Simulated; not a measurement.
**H3O− (quintet): wave-function methods side by side, aug-cc-pVDZ**

How much of the correlation energy of H3O− (quintet) does each wave-function method recover here?

Program: an electronic-structure code, Gaussian basis. Level of theory: aug-cc-pVDZ, core rule «outside noble gas», up to 1 orbitals frozen. These are calculated values, not measurements.

The runs, in order: UHF; CCSD(T) on ROHF; CCSD(T) on UHF; BCCD(T) on ROHF; CISD; CCSDT(Q) on ROHF; CCSDT(Q) on UHF; CASSCF and MRCISD+Q, 10 electrons in 7 orbitals; CASSCF and NEVPT2, 10 electrons in 7 orbitals.

25 further runs of the same task are left out: 2 for a known fault of the program, 9 that didn't finish, 14 set aside as unsound or not needed.

### Step 1. What is computed

The geometry is a PBE0/def2-TZVPD stationary point (not a proven minimum) of the parent state, kept for this charge and spin.

4 atoms, charge -1, spin multiplicity 5.

Atoms are counted from 1 here; the program's logs count them from 0.

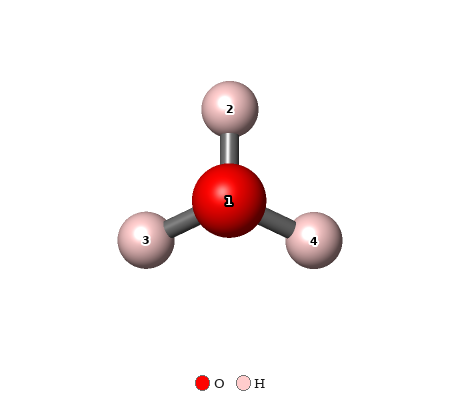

The geometry (oxygen red, hydrogen pink); atoms are numbered from 1 in the order of the file.

In the tables R marks a restricted open-shell determinant and U an unrestricted one; 'valence' is the active space of 10 electrons in 7 orbitals; energies count from the table's Hartree-Fock row.

### Step 2. UHF

Contents of in.yaml:

```yaml
crystal:
  periodic: [false, false, false]
  atoms:
    - {symbol: O, position_ang: [0.053909, -0.002347, 0.000000]}
    - {symbol: H, position_ang: [-0.277338, 0.934360, 0.000002]}
    - {symbol: H, position_ang: [-0.289188, -0.448554, 0.883737]}
    - {symbol: H, position_ang: [-0.289189, -0.448551, -0.883738]}
basis:
  gaussian: {orbitals: aug-cc-pVDZ}
total_charge: -1
magnetization: {spin_polarized: true, initial_magnetization: 4}
hamiltonian: {xc: hf}
output: {orbitals: {seedname: orbitals}}
```

Command:

```bash
$ dft run in.yaml --threads 1 --pin off --events-out ev --progress --plain --max-ram 2393MiB
```

What it wrote:

```text
Functional definition: HF
  name "HF"
  cite "Fock, Z. Phys. 61, 126 (1930) doi:10.1007/BF01340294"
  parent pbe
  exchange = exact_x
  correlation = 0
408 factors; their error is unknown
mean field evaluation 1: about -2056.8234 eV, gradient 5.0e1 eV
mean field evaluation 2: about -2067.2889 eV, gradient 3.4e1 eV
mean field evaluation 4: about -2071.7792 eV, gradient 1.3e0 eV
mean field evaluation 8: about -2071.8182 eV, gradient 1.2e-1 eV
mean field evaluation 16: about -2056.8624 eV, gradient 5.0e1 eV
mean field evaluation 32: about -2069.3579 eV, gradient 4.3e0 eV
mean field evaluation 64: about -2071.5205 eV, gradient 2.0e0 eV
mean field evaluation 96: about -2066.7685 eV, gradient 4.1e0 eV
mean field evaluation 128: about -2069.6504 eV, gradient 1.6e0 eV
mean field evaluation 160: about -2070.5242 eV, gradient 2.5e0 eV
mean field evaluation 192: about -2065.8385 eV, gradient 6.5e-1 eV
mean field -2071.86259177 eV, -76.1395458886 hartree, gradient 1.2e-5 eV, S^2 6.009565; 1 other end points of the search recorded, 0 dependent functions left out
reference -2071.86259177 eV, -76.1395458886 hartree; 8, 4 occupied and 42, 46 virtual orbitals, 408 factors
Total energy: -2071.86259177 eV, -76.1395458886 hartree
```

Run time: 0.42 s. Hardware: 1 thread of Arm Neoverse V1, shared host.

From the report: ⟨S²⟩ of the determinant 6.010 (pure quintet: 6.00).

### Step 3. CCSD(T) on ROHF

in.yaml, as its differences from that of step 2:

```diff
@@ -10,4 +10,4 @@
 total_charge: -1
-magnetization: {spin_polarized: true, initial_magnetization: 4}
-hamiltonian: {xc: hf}
-output: {orbitals: {seedname: orbitals}}
+magnetization: {spin_polarized: false, initial_magnetization: 4}
+correlation: {method: ccsd_t, electrons: outside_noble_gas}
+output: {forces: true}
```

Launched as before.

What it wrote (excerpt; [...] marks lines left out):

```text
Functional definition: HF
  name "HF"
  cite "Fock, Z. Phys. 61, 126 (1930) doi:10.1007/BF01340294"
  parent pbe
[...]
468 factors; integrals over basis functions are off by at most 7.7e-4 eV
[...]
mean field -2071.68513512 eV, -76.1330244770 hartree, gradient 1.3e-6 eV, S^2 6.000000; 8 other end points of the search recorded, 0 dependent functions left out
[...]
determinant -2071.68513512 eV, -76.1330244770 hartree, with singles and doubles -2077.45658879 eV, -76.3451214874 hartree
determinant -2069.87747693 eV, -76.0665942640 hartree, with singles and doubles -2075.69201179 eV, -76.2802744787 hartree
determinant -2069.60622462 eV, -76.0566259253 hartree, with singles and doubles -2075.51310733 eV, -76.2736998611 hartree
determinant -2069.08686006 eV, -76.0375396296 hartree, with singles and doubles -2074.94753478 eV, -76.2529154533 hartree
[...]
1 core orbitals not correlated: weight in the atoms' cores, before any rotation towards them, 1.000 or more for the frozen orbitals, at most 0.000 for the correlated occupied ones
reference -2071.68513512 eV, -76.1330244770 hartree; 7, 3 occupied and 42, 46 virtual orbitals, 468 factors
second order -5.13672585 eV of doubles, -0.11251696 eV of singles
cycle   1  -5.77086474 eV  change   -3.1e-1 eV  update   1.8e-2
[...]
cycle  14  -5.79153544 eV  change    1.2e-7 eV  update   6.0e-7
perturbative correction -0.14615009 eV, -0.0053709168 hartree
[...]
Total energy: -2077.62282065 eV, -76.3512303956 hartree
Atom 0 at     0.053909    -0.002347     0.000000 Å, force     1.175472     0.149816     0.000000 eV/Å
Atom 1 at    -0.277338     0.934360     0.000002 Å, force    -0.293887     5.626953    -0.000000 eV/Å
Atom 2 at    -0.289188    -0.448554     0.883737 Å, force    -0.440792    -2.888385     5.299724 eV/Å
Atom 3 at    -0.289189    -0.448551    -0.883738 Å, force    -0.440792    -2.888385    -5.299724 eV/Å
Dipole moment:     0.630650    -0.295455    -0.000000 e Å
```

Run time: 7 s. Hardware: 1 thread of Arm Neoverse V1, shared host.

From the report: correlation -5.9377 eV; T1 0.020; largest double amplitude 0.06.

### Step 4. CCSD(T) on UHF

in.yaml, as its differences from that of step 3:

```diff
@@ -10,3 +10,3 @@
 total_charge: -1
-magnetization: {spin_polarized: false, initial_magnetization: 4}
+magnetization: {spin_polarized: true, initial_magnetization: 4}
 correlation: {method: ccsd_t, electrons: outside_noble_gas}
```

Launched as before.

What it wrote (excerpt; [...] marks lines left out):

```text
Functional definition: HF
  name "HF"
  cite "Fock, Z. Phys. 61, 126 (1930) doi:10.1007/BF01340294"
  parent pbe
[...]
468 factors; integrals over basis functions are off by at most 7.7e-4 eV
[...]
mean field -2071.86273067 eV, -76.1395509930 hartree, gradient 2.1e-6 eV, S^2 6.009565; 8 other end points of the search recorded, 0 dependent functions left out
determinant -2071.86273067 eV, -76.1395509930 hartree, with singles and doubles -2077.46438157 eV, -76.3454078666 hartree
determinant -2070.04457512 eV, -76.0727350091 hartree, with singles and doubles -2075.69463605 eV, -76.2803709185 hartree
determinant -2069.77676732 eV, -76.0628932541 hartree, with singles and doubles -2075.51823591 eV, -76.2738883330 hartree
determinant -2069.27224146 eV, -76.0443522704 hartree, with singles and doubles -2074.94825057 eV, -76.2529417581 hartree
[...]
1 core orbitals not correlated: weight in the atoms' cores, before any rotation towards them, 1.000 or more for the frozen orbitals, at most 0.000 for the correlated occupied ones
reference -2071.86273067 eV, -76.1395509930 hartree; 7, 3 occupied and 42, 46 virtual orbitals, 468 factors
second order -5.04994353 eV of doubles, -0.00000000 eV of singles
cycle   1  -5.60093585 eV  change   -3.0e-1 eV  update   1.7e-2
[...]
cycle  14  -5.61828271 eV  change    1.5e-7 eV  update   6.0e-7
perturbative correction -0.14213001 eV, -0.0052231817 hartree
[...]
Total energy: -2077.62314339 eV, -76.3512422561 hartree
Atom 0 at     0.053909    -0.002347     0.000000 Å, force     1.173893     0.149933    -0.000000 eV/Å
Atom 1 at    -0.277338     0.934360     0.000002 Å, force    -0.293352     5.626533    -0.000000 eV/Å
Atom 2 at    -0.289188    -0.448554     0.883737 Å, force    -0.440271    -2.888233     5.299279 eV/Å
Atom 3 at    -0.289189    -0.448551    -0.883738 Å, force    -0.440271    -2.888233    -5.299279 eV/Å
Dipole moment:     0.630713    -0.295412     0.000000 e Å
```

It took 7 s on 1 thread of Arm Neoverse V1, shared host.

From the report: ⟨S²⟩ of the determinant 6.010 (pure quintet: 6.00); correlation -5.7604 eV; T1 0.017; largest double amplitude 0.06.

### Step 5. BCCD(T) on ROHF

in.yaml, as its differences from that of step 4:

```diff
@@ -10,4 +10,3 @@
 total_charge: -1
-magnetization: {spin_polarized: true, initial_magnetization: 4}
-correlation: {method: ccsd_t, electrons: outside_noble_gas}
-output: {forces: true}
+magnetization: {spin_polarized: false, initial_magnetization: 4}
+correlation: {method: bccd_t, electrons: outside_noble_gas}
```

The command is unchanged.

What it wrote (excerpt; [...] marks lines left out):

```text
Functional definition: HF
  name "HF"
  cite "Fock, Z. Phys. 61, 126 (1930) doi:10.1007/BF01340294"
  parent pbe
[...]
468 factors; integrals over basis functions are off by at most 7.7e-4 eV
[...]
mean field -2071.68513512 eV, -76.1330244770 hartree, gradient 1.3e-6 eV, S^2 6.000000; 8 other end points of the search recorded, 0 dependent functions left out
[...]
determinant -2071.68513512 eV, -76.1330244770 hartree, with singles and doubles -2077.45658879 eV, -76.3451214874 hartree
determinant -2069.87747693 eV, -76.0665942640 hartree, with singles and doubles -2075.69201179 eV, -76.2802744787 hartree
determinant -2069.60622462 eV, -76.0566259253 hartree, with singles and doubles -2075.51310733 eV, -76.2736998611 hartree
determinant -2069.08686006 eV, -76.0375396296 hartree, with singles and doubles -2074.94753478 eV, -76.2529154533 hartree
determinant -2068.36755988 eV, -76.0111058356 hartree, with singles and doubles -2074.50262569 eV, -76.2365653457 hartree
1 core orbitals not correlated: weight in the atoms' cores, before any rotation towards them, 1.000 or more for the frozen orbitals, at most 0.000 for the correlated occupied ones
reference -2071.68513512 eV, -76.1330244770 hartree; 7, 3 occupied and 42, 46 virtual orbitals, 468 factors
second order -5.13672585 eV of doubles, -0.11251696 eV of singles
cycle   1  -5.77338485 eV  change   -3.1e-1 eV  update   1.8e-2
[...]
cycle  12  -5.78727472 eV  change    2.4e-6 eV  update   6.2e-6
perturbative correction -0.15075060 eV, -0.0055399823 hartree
Total energy: -2077.62316044 eV, -76.3512428825 hartree
```

Wall time 3.7 s (1 thread of Arm Neoverse V1, shared host).

From the report: correlation -5.9380 eV; largest double amplitude 0.06.

### Step 6. CISD

in.yaml, as its differences from that of step 5:

```diff
@@ -11,2 +11,2 @@
 magnetization: {spin_polarized: false, initial_magnetization: 4}
-correlation: {method: bccd_t, electrons: outside_noble_gas}
+correlation: {active_space: {ras: {orbitals: [3, 4, 42], electrons: 10, max_holes: 2, max_particles: 2}, fixed_orbitals: true}}
```

The command is unchanged.

What it wrote:

```text
Functional definition: HF
  name "HF"
  cite "Fock, Z. Phys. 61, 126 (1930) doi:10.1007/BF01340294"
  parent pbe
  exchange = exact_x
  correlation = 0
468 factors; integrals over basis functions are off by at most 7.7e-4 eV
mean field evaluation 1: about -2054.9425 eV, gradient 6.8e1 eV
mean field evaluation 2: about -2054.9172 eV, gradient 6.8e1 eV
mean field evaluation 4: about -2070.9277 eV, gradient 8.2e0 eV
mean field evaluation 8: about -2071.6806 eV, gradient 3.9e-1 eV
mean field evaluation 16: about -2071.6851 eV, gradient 1.3e-6 eV
mean field evaluation 32: about -2068.1180 eV, gradient 1.1e1 eV
mean field evaluation 64: about -2070.9117 eV, gradient 8.2e0 eV
mean field -2071.68513512 eV, -76.1330244770 hartree, gradient 1.3e-6 eV, S^2 6.000000; 4 other end points of the search recorded, 0 dependent functions left out
reference -2071.68513512 eV, -76.1330244770 hartree; 8, 4 occupied and 42, 46 virtual orbitals, 468 factors
state -2077.23637156 eV, -76.3370286533 hartree
Total energy: -2077.23637156 eV, -76.3370286533 hartree
```

Run time: 18 s. Hardware: 1 thread of Arm Neoverse V1, shared host.

From the report: 214,475 determinants.

(Part 1 of 2 ends here.)
